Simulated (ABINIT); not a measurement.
# SnS (Pnma): modes at Γ and the response to a field

Aim: the zone-centre modes of SnS (Pnma).

Method: DFT LDA, scalar-relativistic, plane waves, HGH norm-conserving pseudopotentials, in ABINIT 10.8.3.

**1. The starting structure**

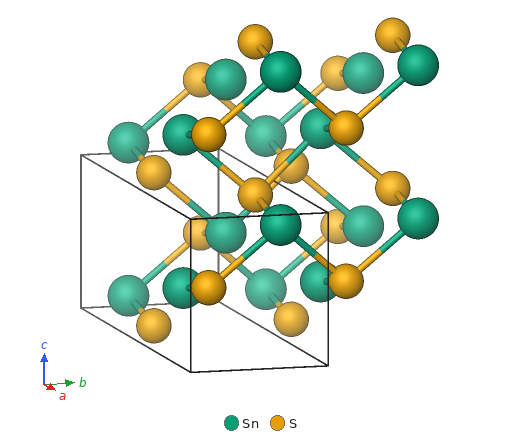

The cell as given, slightly off an axis (tin teal, sulfur orange). 1×2×2 cells are drawn.

**2. A first look**

A first run with smearing and empty bands tells whether the crystal has a gap, which decides between fixed occupations and smearing later on.

The input, probe.abi:

```
# ground state
tolvrs 1.0d-08
prtden 1
prtwf 1

# basis, mesh and filling
ecut 24.0
ixc 7
ngkpt 2 4 4
nshiftk 1
shiftk 0.0 0.0 0.0
istwfk *1
occopt 7
tsmear 0.005
nband 29
nstep 100
diemac 9.0
prtebands 0
prtgsr 0
useylm 1

# cell and atoms
acell 21.1649326 7.534338059 8.190073024
rprim 
    1.0 0.0 0.0
    0.0 1.0 0.0
    0.0 0.0 1.0
ntypat 2
znucl 50 16
natom 8
typat 1 1 1 1 2 2 2 2
xred 
    0.1194000000 0.25 0.1198000000
    0.3806000000 0.75 0.6198000000
    0.6194000000 0.25 0.3802000000
    0.8806000000 0.75 0.8802000000
    0.8508000000 0.25 0.4793000000
    0.6492000000 0.75 0.9793000000
    0.3508000000 0.25 0.0207000000
    0.1492000000 0.75 0.5207000000
pp_dirpath "./pseudo"
pseudos "Sn.hgh, S.hgh"
```

The run is started by

```bash
$ OMP_NUM_THREADS=1 mpirun -n 16 abinit probe.abi > probe.log
```

Numbers of over 12 decimals in the logs are rounded to 6 here.

probe.abo, the main output file:

```text
[banners, grids, parts of the stress and lines that vanish by symmetry left out]
- input  file    -> probe.abi
- output file    -> probe.abo
- root for input  files -> probei
[...]
Symmetries : space group Pn m a (# 62); Bravais oP (primitive ortho.)
[...]
mpw =        7384          nfft =      138240          nkpt =          18
[...]
== DATASET  1 ==================================================================
[...]
-    --> not optimal distribution: autoparal keyword recommended in input file <--
[...]
cutoff_energies: {ecut:  24.0, pawecutdg:  -1.0, }
[...]
Exchange-correlation functional for the present dataset will be:
  LDA: Perdew-Wang 92 LSD fit to Ceperley-Alder data - ixc=7
[...]
ETOT  1  -54.955644535099    -5.496E+01 1.866E-02 1.448E+03
 ETOT  2  -55.190871526505    -2.352E-01 5.374E-03 6.427E+02
 ETOT  3  -55.365840883334    -1.750E-01 1.730E-03 5.092E+00
 ETOT  4  -55.367288360767    -1.447E-03 6.624E-04 3.888E-02
 ETOT  5  -55.367296888055    -8.527E-06 2.034E-04 2.952E-03
 ETOT  6  -55.367297717886    -8.298E-07 1.500E-04 4.811E-05
 ETOT  7  -55.367297731598    -1.371E-08 5.398E-05 5.145E-06
 ETOT  8  -55.367297732750    -1.152E-09 8.325E-05 1.043E-07
 ETOT  9  -55.367297732773    -2.286E-11 2.796E-05 1.358E-09
 At SCF step    9       vres2   =  1.36E-09 < tolvrs=  1.00E-08 =>converged.
[...]
sigma(1 1)=  8.69943680E-05  sigma(3 2)=  0.00000000E+00
  sigma(2 2)=  1.00715089E-04  sigma(3 1)=  0.00000000E+00
  sigma(3 3)=  1.11658825E-04  sigma(2 1)=  0.00000000E+00
[...]
convergence: {deltae: -2.286E-11, res2:  1.358E-09, residm:  2.796E-05, diffor: null, }
etotal    :  -5.53672977E+01
[...]
sigma(1 1)=  8.69943680E-05  sigma(3 2)=  0.00000000E+00
  sigma(2 2)=  1.00715089E-04  sigma(3 1)=  0.00000000E+00
  sigma(3 3)=  1.11658825E-04  sigma(2 1)=  0.00000000E+00
[...]
- sigma(1 1)=  2.55946267E+00  sigma(3 2)=  0.00000000E+00
- sigma(2 2)=  2.96314022E+00  sigma(3 1)=  0.00000000E+00
- sigma(3 3)=  3.28511604E+00  sigma(2 1)=  0.00000000E+00
[...]
fcart      2.7092996044E-03 -0.0000000000E+00  1.8376862491E-03
           strten      8.6994368033E-05  1.0071508907E-04  1.1165882471E-04
================================================================================

[key lines of the parts left out:]
pressure_GPa:  -2.9359E+00
```

It took 16 s on 16 MPI ranks of Arm Neoverse V2, shared host; 4.3 min of CPU time.

This step gave:

```yaml
volume_per_atom: 24.19 Å³
pressure: -2.936 GPa
gap_on_the_k_mesh: 0.9415 eV
```

A gap of 0.94 eV opens on this mesh, so the crystal is taken as an insulator; the printed pressure holds the stress of the finite basis too.

**3. Relaxing the cell and atoms**

The harmonic expansion needs vanishing forces, and a free crystal bears no stress, so cell and atoms are brought to rest. Stress is more sensitive to the basis than forces are: the last 3 Ha under the cutoff are smoothed with ecutsm, and the cutoff is raised above that of the later runs.

The input, relax.abi:

```
# relaxation
ionmov 2
optcell 2
dilatmx 1.08
ntime 40
tolmxf 1.0d-05
tolvrs 1.0d-14
prtwf 0
prtden 0
chksymtnons 0

# basis, mesh and filling
ecut 31.0
ecutsm 3.0
ixc 7
ngkpt 2 6 6
nshiftk 1
shiftk 0.0 0.0 0.0
istwfk *1
occopt 1
nband 20
nstep 100
diemac 9.0
prtebands 0
prtgsr 0
useylm 1

# cell and atoms
acell 21.1649326 7.534338059 8.190073024
rprim 
    1.0 0.0 0.0
    0.0 1.0 0.0
    0.0 0.0 1.0
ntypat 2
znucl 50 16
natom 8
typat 1 1 1 1 2 2 2 2
xred 
    0.1194000000 0.25 0.1198000000
    0.3806000000 0.75 0.6198000000
    0.6194000000 0.25 0.3802000000
    0.8806000000 0.75 0.8802000000
    0.8508000000 0.25 0.4793000000
    0.6492000000 0.75 0.9793000000
    0.3508000000 0.25 0.0207000000
    0.1492000000 0.75 0.5207000000
pp_dirpath "./pseudo"
pseudos "Sn.hgh, S.hgh"
```

The run is started by

```bash
$ OMP_NUM_THREADS=1 mpirun -n 16 abinit relax.abi > relax.log
```

relax.abo, the main output file:

```text
[banners, grids, parts of the stress and lines that vanish by symmetry left out]
- input  file    -> relax.abi
- output file    -> relax.abo
- root for input  files -> relaxi
[...]
Symmetries : space group Pn m a (# 62); Bravais oP (primitive ortho.)
[...]
mpw =       13610          nfft =      259200          nkpt =          32
[...]
== DATASET  1 ==================================================================
[...]
cutoff_energies: {ecut:  31.0, pawecutdg:  -1.0, }
[...]
Exchange-correlation functional for the present dataset will be:
  LDA: Perdew-Wang 92 LSD fit to Ceperley-Alder data - ixc=7
[...]
ETOT  1  -54.908393535063    -5.491E+01 4.964E-02 2.618E+03
 ETOT  2  -55.215988756692    -3.076E-01 4.081E-03 1.062E+03
 ETOT  3  -55.368101493712    -1.521E-01 1.558E-03 9.289E+00
 ETOT  4  -55.369687869350    -1.586E-03 2.164E-04 7.688E-02
 ETOT  5  -55.369705863680    -1.799E-05 1.949E-05 8.871E-03
[...]
At SCF step   18       vres2   =  4.38E-15 < tolvrs=  1.00E-14 =>converged.
[...]
sigma(1 1)=  8.01444734E-05  sigma(3 2)=  0.00000000E+00
  sigma(2 2)=  8.97614325E-05  sigma(3 1)=  0.00000000E+00
  sigma(3 3)=  8.64032204E-05  sigma(2 1)=  0.00000000E+00
[...]
convergence: {deltae: -1.691E-12, res2:  4.375E-15, residm:  1.251E-15, diffor: null, }
etotal    :  -5.53697086E+01
[...]
ETOT  1  -55.369893804984    -5.537E+01 3.314E-02 6.309E+00
[...]
At SCF step   13       vres2   =  3.13E-15 < tolvrs=  1.00E-14 =>converged.
[...]
sigma(1 1)=  6.48326753E-05  sigma(3 2)=  0.00000000E+00
  sigma(2 2)=  7.37250360E-05  sigma(3 1)=  0.00000000E+00
  sigma(3 3)=  7.10811645E-05  sigma(2 1)=  0.00000000E+00
[...]
convergence: {deltae: -2.487E-13, res2:  3.129E-15, residm:  3.169E-14, diffor: null, }
etotal    :  -5.53705236E+01
[...]
ETOT  1  -55.361682161510    -5.536E+01 2.605E+03 1.064E+02
[...]
At SCF step   14       vres2   =  1.27E-16 < tolvrs=  1.00E-14 =>converged.
[...]
sigma(1 1)= -1.78684960E-06  sigma(3 2)=  0.00000000E+00
  sigma(2 2)=  1.06054244E-06  sigma(3 1)=  0.00000000E+00
  sigma(3 3)=  3.17134776E-06  sigma(2 1)=  0.00000000E+00
[...]
convergence: {deltae:  7.319E-13, res2:  1.267E-16, residm:  7.340E-15, diffor: null, }
etotal    :  -5.53719908E+01
[...]
ETOT  1  -55.372035050792    -5.537E+01 5.437E-08 5.515E-02
[...]
At SCF step   11       vres2   =  1.39E-15 < tolvrs=  1.00E-14 =>converged.
[...]
sigma(1 1)=  1.36978892E-06  sigma(3 2)=  0.00000000E+00
  sigma(2 2)=  2.79179382E-06  sigma(3 1)=  0.00000000E+00
  sigma(3 3)=  5.30343754E-06  sigma(2 1)=  0.00000000E+00
[...]
convergence: {deltae: -7.248E-13, res2:  1.395E-15, residm:  3.862E-16, diffor: null, }
etotal    :  -5.53720432E+01
[...]
ETOT  1  -55.369278999384    -5.537E+01 2.447E+00 2.280E+01
[...]
sigma(1 1)=  1.87544429E-05  sigma(3 2)=  0.00000000E+00
  sigma(2 2)=  2.05590033E-06  sigma(3 1)=  0.00000000E+00
[...]
convergence: {deltae: -1.350E-13, res2:  5.854E-15, residm:  2.546E-14, diffor: null, }
etotal    :  -5.53724290E+01
[...]
ETOT  1  -55.371536442249    -5.537E+01 1.210E+02 7.634E+00
[...]
convergence: {deltae: -2.274E-13, res2:  5.010E-15, residm:  5.819E-15, diffor: null, }
etotal    :  -5.53724974E+01
[...]
ETOT  1  -55.372340071128    -5.537E+01 1.656E+00 1.469E+00
[...]
convergence: {deltae:  4.547E-13, res2:  5.658E-15, residm:  8.465E-15, diffor: null, }
etotal    :  -5.53725176E+01
[...]
ETOT  1  -55.372472301331    -5.537E+01 3.920E-02 4.952E-01
[...]
convergence: {deltae: -1.279E-12, res2:  3.129E-15, residm:  2.500E-15, diffor: null, }
etotal    :  -5.53725344E+01
[...]
ETOT  1  -55.372510877887    -5.537E+01 3.656E+04 3.193E-01
[...]
convergence: {deltae: -1.791E-12, res2:  1.450E-15, residm:  2.652E-15, diffor: null, }
etotal    :  -5.53725555E+01
[...]
ETOT  1  -55.372555699518    -5.537E+01 1.021E-01 1.530E-01
[...]
convergence: {deltae: -8.313E-13, res2:  9.504E-16, residm:  9.120E-17, diffor: null, }
etotal    :  -5.53725686E+01
[...]
convergence: {deltae:  1.421E-12, res2:  8.811E-15, residm:  6.967E-16, diffor: null, }
etotal    :  -5.53725747E+01
[...]
convergence: {deltae: -8.242E-13, res2:  5.489E-15, residm:  3.829E-16, diffor: null, }
etotal    :  -5.53725786E+01
[...]
convergence: {deltae:  6.963E-13, res2:  1.009E-15, residm:  1.893E-15, diffor: null, }
etotal    :  -5.53725837E+01
[...]
convergence: {deltae:  7.816E-13, res2:  7.399E-15, residm:  1.029E-16, diffor: null, }
etotal    :  -5.53725961E+01
[...]
convergence: {deltae: -1.847E-13, res2:  8.425E-15, residm:  1.905E-12, diffor: null, }
etotal    :  -5.53725984E+01
[...]
convergence: {deltae:  1.350E-12, res2:  3.031E-15, residm:  1.505E-17, diffor: null, }
etotal    :  -5.53725985E+01
[...]
ETOT  1  -55.372598402537    -5.537E+01 2.141E-02 1.229E-03
[...]
convergence: {deltae:  6.395E-13, res2:  8.392E-16, residm:  8.420E-18, diffor: null, }
etotal    :  -5.53725985E+01
[...]
ETOT  1  -55.372598238271    -5.537E+01 2.580E-03 4.775E-03
[...]
convergence: {deltae:  1.279E-12, res2:  9.677E-15, residm:  5.879E-17, diffor: null, }
etotal    :  -5.53725986E+01
[...]
ETOT  1  -55.372598058850    -5.537E+01 1.553E-06 9.203E-03
[...]
convergence: {deltae:  1.450E-12, res2:  1.990E-15, residm:  8.701E-17, diffor: null, }
etotal    :  -5.53725987E+01
[...]
ETOT  1  -55.372598194313    -5.537E+01 1.258E-06 9.245E-03
[...]
convergence: {deltae:  2.274E-13, res2:  1.148E-15, residm:  1.776E-16, diffor: null, }
etotal    :  -5.53725989E+01
[...]
ETOT  1  -55.372598876627    -5.537E+01 1.825E-03 8.010E-04
[...]
At SCF step    9       vres2   =  1.42E-15 < tolvrs=  1.00E-14 =>converged.
[...]
sigma(2 2)= -2.65776801E-07  sigma(3 1)=  0.00000000E+00
  sigma(3 3)= -9.44611446E-08  sigma(2 1)=  0.00000000E+00
[...]
convergence: {deltae: -3.837E-13, res2:  1.417E-15, residm:  9.204E-17, diffor: null, }
etotal    :  -5.53725990E+01
[...]
ETOT  1  -55.372598878504    -5.537E+01 3.499E-09 1.835E-03
[...]
ETOT  8  -55.372598994235     6.821E-13 1.238E-16 1.059E-13
 ETOT  9  -55.372598994234     1.180E-12 3.583E-17 1.377E-15
 At SCF step    9       vres2   =  1.38E-15 < tolvrs=  1.00E-14 =>converged.
[...]
sigma(1 1)= -6.66184532E-08  sigma(3 2)=  0.00000000E+00
  sigma(2 2)= -6.16302634E-08  sigma(3 1)=  0.00000000E+00
  sigma(3 3)= -6.72495427E-09  sigma(2 1)=  0.00000000E+00
[...]
convergence: {deltae:  1.180E-12, res2:  1.377E-15, residm:  3.583E-17, diffor: null, }
etotal    :  -5.53725990E+01
[...]
At Broyd/MD step  36, gradients are converged :
[...]
sigma(1 1)= -6.66184532E-08  sigma(3 2)=  0.00000000E+00
  sigma(2 2)= -6.16302634E-08  sigma(3 1)=  0.00000000E+00
  sigma(3 3)= -6.72495427E-09  sigma(2 1)=  0.00000000E+00
[...]
- sigma(1 1)= -1.95998256E-03  sigma(3 2)=  0.00000000E+00
- sigma(2 2)= -1.81322495E-03  sigma(3 1)=  0.00000000E+00
- sigma(3 3)= -1.97854986E-04  sigma(2 1)=  0.00000000E+00
[...]
fcart     -3.5043455914E-06 -2.5847234874E-29 -3.2163831996E-07
           strten     -6.6618453193E-08 -6.1630263406E-08 -6.7249542705E-09
================================================================================

[key lines of the parts left out:]
pressure_GPa:   1.3237E-03
Total energy (etotal) [Ha]= -5.53725989942343E+01
```

The job ended after 14 min (16 MPI ranks; 3.7 h of CPU time).

The steps of the relaxation (22 of 36):

```csv
step,energy less that of the first step (eV),largest force (eV/Å),volume (Å³)
1,0.0000,0.1452,193.53
3,-0.0621,0.1561,185.97
4,-0.0635,0.1400,186.02
6,-0.0759,0.0217,183.75
8,-0.0769,0.0136,182.81
9,-0.0775,0.0164,182.55
11,-0.0780,0.0252,182.78
13,-0.0782,0.0153,183.02
14,-0.0784,0.0098,182.99
16,-0.0784,0.0093,182.79
18,-0.0784,0.0082,182.71
19,-0.0785,0.0073,182.65
21,-0.0785,0.0058,182.66
23,-0.0786,0.0049,182.77
24,-0.0786,0.0051,182.79
26,-0.0786,0.0047,182.84
28,-0.0786,0.0022,182.79
29,-0.0786,0.0025,182.73
31,-0.0786,0.0027,182.71
33,-0.0786,0.0019,182.69
34,-0.0786,0.0015,182.69
36,-0.0787,0.0002,182.71
```

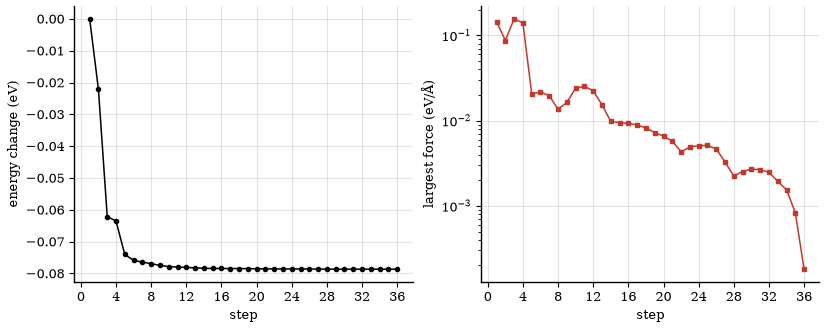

Energy and largest force along the relaxation.

```csv
"conventional cell, symmetrised",before,after,change
a (Å),11.200,10.984,-1.9 %
b (Å),3.987,3.940,-1.2 %
c (Å),4.334,4.222,-2.6 %
volume (Å³/atom),24.19,22.84,-5.6 %
```

The atoms that moved most (Å, as changes of fractional coordinates times the final cell):

```csv
atom,dx,dy,dz,length
Sn1,-0.014,0.000,-0.027,0.030
Sn2,0.014,0.000,-0.027,0.030
Sn4,0.014,0.000,0.027,0.030
Sn3,-0.014,0.000,0.027,0.030
S5,0.023,0.000,-0.006,0.024
S6,-0.023,0.000,-0.006,0.024
S7,0.023,0.000,0.006,0.024
S8,-0.023,0.000,0.006,0.024
```

Read from the output:

| Property | Result |
| --- | --- |
| volume per atom | 22.84 Å³ |
| pressure | 0.001324 GPa |

The volume changes by -5.6 % in this run and stands -5.6 % from the first cell.

**4. Self-consistent run for the response**

First-order wavefunctions inherit every error of the ground state, hence the very tight tolvrs. The mesh is shifted off Γ, since shifted meshes converge sums over the zone faster.

The input, gs.abi:

```
# ground state
tolvrs 1.0d-16
prtden 1
prtwf 1

# basis, mesh and filling
ecut 24.0
ixc 7
ngkpt 2 6 6
nshiftk 1
shiftk 0.5 0.5 0.5
istwfk *1
occopt 1
nband 20
nstep 100
diemac 9.0
prtebands 0
prtgsr 0
useylm 1

# cell and atoms
acell 20.756457 7.445003615 7.978900009
rprim 
    1.0 0.0 0.0
    0.0 1.0 0.0
    0.0 0.0 1.0
ntypat 2
znucl 50 16
natom 8
typat 1 1 1 1 2 2 2 2
xred 
    0.1181686546 0.25 0.1134904483
    0.3818313454 0.75 0.6134904483
    0.6181686546 0.25 0.3865095517
    0.8818313454 0.75 0.8865095517
    0.8528670407 0.25 0.4777708021
    0.6471329593 0.75 0.9777708021
    0.3528670408 0.25 0.0222291979
    0.1471329592 0.75 0.5222291979
pp_dirpath "./pseudo"
pseudos "Sn.hgh, S.hgh"
```

The run is started by

```bash
$ OMP_NUM_THREADS=1 mpirun -n 16 abinit gs.abi > gs.log
```

gs.abo, the main output file:

```text
[banners, grids, parts of the stress and lines that vanish by symmetry left out]
- input  file    -> gs.abi
- output file    -> gs.abo
- root for input  files -> gsi
[...]
Symmetries : space group Pn m a (# 62); Bravais oP (primitive ortho.)
[...]
mpw =        6943          nfft =      124416          nkpt =           9
[...]
== DATASET  1 ==================================================================
[...]
-    --> not optimal distribution: autoparal keyword recommended in input file <--
[...]
cutoff_energies: {ecut:  24.0, pawecutdg:  -1.0, }
[...]
Exchange-correlation functional for the present dataset will be:
  LDA: Perdew-Wang 92 LSD fit to Ceperley-Alder data - ixc=7
[...]
ETOT  1  -54.948350703610    -5.495E+01 3.512E-02 1.167E+03
 ETOT  2  -55.244249238048    -2.959E-01 2.826E-04 4.293E+02
 ETOT  3  -55.369619084189    -1.254E-01 6.458E-04 3.593E+00
 ETOT  4  -55.370784323931    -1.165E-03 7.480E-06 1.484E-02
 ETOT  5  -55.370789496626    -5.173E-06 2.478E-07 1.581E-03
[...]
ETOT 13  -55.370790038044    -9.237E-13 9.387E-18 4.654E-15
 ETOT 14  -55.370790038044     6.040E-13 4.048E-19 1.577E-17
 At SCF step   14       vres2   =  1.58E-17 < tolvrs=  1.00E-16 =>converged.
[...]
sigma(1 1)=  2.35725096E-05  sigma(3 2)=  0.00000000E+00
  sigma(2 2)=  1.67796231E-05  sigma(3 1)=  0.00000000E+00
  sigma(3 3)=  1.44469047E-05  sigma(2 1)=  0.00000000E+00
[...]
convergence: {deltae:  6.040E-13, res2:  1.577E-17, residm:  4.048E-19, diffor: null, }
etotal    :  -5.53707900E+01
[...]
sigma(1 1)=  2.35725096E-05  sigma(3 2)=  0.00000000E+00
  sigma(2 2)=  1.67796231E-05  sigma(3 1)=  0.00000000E+00
  sigma(3 3)=  1.44469047E-05  sigma(2 1)=  0.00000000E+00
[...]
- sigma(1 1)=  6.93527177E-01  sigma(3 2)=  0.00000000E+00
- sigma(2 2)=  4.93673555E-01  sigma(3 1)=  0.00000000E+00
- sigma(3 3)=  4.25042610E-01  sigma(2 1)=  0.00000000E+00
[...]
fcart     -6.2451193058E-04 -0.0000000000E+00 -2.9881824080E-04
           strten      2.3572509631E-05  1.6779623091E-05  1.4446904684E-05
================================================================================

[key lines of the parts left out:]
pressure_GPa:  -5.3741E-01
```

The job ended after 7.1 s (16 MPI ranks; 1.9 min of CPU time).

Numbers from this step:

```
pressure : -0.5374 GPa
```

The cell stands at -0.54 GPa: the relaxation ran with a smoothed and higher cutoff and on another k mesh.

**5. The gap at rest**

Empty bands on the ground state's density check that the gap assumed so far is there in this cell.

The input, gap.abi:

```
# empty bands on the ground state's density
iscf -2
getden_filepath "gso_DEN"
tolwfr 1.0d-12
nbdbuf 2
prtwf 0

# basis, mesh and filling
ecut 24.0
ixc 7
ngkpt 2 6 6
nshiftk 1
shiftk 0.0 0.0 0.0
istwfk *1
occopt 1
nband 24
nstep 100
diemac 9.0
prtebands 0
prtgsr 0
useylm 1

# cell and atoms
acell 20.756457 7.445003615 7.978900009
rprim 
    1.0 0.0 0.0
    0.0 1.0 0.0
    0.0 0.0 1.0
ntypat 2
znucl 50 16
natom 8
typat 1 1 1 1 2 2 2 2
xred 
    0.1181686546 0.25 0.1134904483
    0.3818313454 0.75 0.6134904483
    0.6181686546 0.25 0.3865095517
    0.8818313454 0.75 0.8865095517
    0.8528670407 0.25 0.4777708021
    0.6471329593 0.75 0.9777708021
    0.3528670408 0.25 0.0222291979
    0.1471329592 0.75 0.5222291979
pp_dirpath "./pseudo"
pseudos "Sn.hgh, S.hgh"
```

The run is started by

```bash
$ OMP_NUM_THREADS=1 mpirun -n 16 abinit gap.abi > gap.log
```

gap.abo, the main output file:

```text
[banners, grids, parts of the stress and lines that vanish by symmetry left out]
- input  file    -> gap.abi
- output file    -> gap.abo
- root for input  files -> gapi
[...]
Symmetries : space group Pn m a (# 62); Bravais oP (primitive ortho.)
[...]
mpw =        6960          nfft =      124416          nkpt =          32
[...]
== DATASET  1 ==================================================================
[...]
cutoff_energies: {ecut:  24.0, pawecutdg:  -1.0, }
[...]
Exchange-correlation functional for the present dataset will be:
  LDA: Perdew-Wang 92 LSD fit to Ceperley-Alder data - ixc=7
[...]
-outvars: echo values of variables after computation
            acell      2.0756457000E+01  7.4450036150E+00  7.9789000090E+00 Bohr
================================================================================
```

The job ended after 9.7 s (16 MPI ranks; 2.5 min of CPU time).

Read from the output:

```yaml
gap_on_the_k_mesh: 0.6958 eV
```

In this cell the gap on the mesh is 0.70 eV, indirect (smallest direct 0.83 eV), so fixed occupations hold.

(Continued in part 2 of 3.)

[Host names and launcher messages were left out of these logs when they were recorded.]

[Logs are printed without paths, hosts, clocks, repeated set-up lines and the standing remarks that a program may print on its own settings, such as how far it seeks lower states.]

[Hosts, paths, dates, database ids (printed as entryN), source tags and the programs' standing remarks are cut or masked in the printed files.]
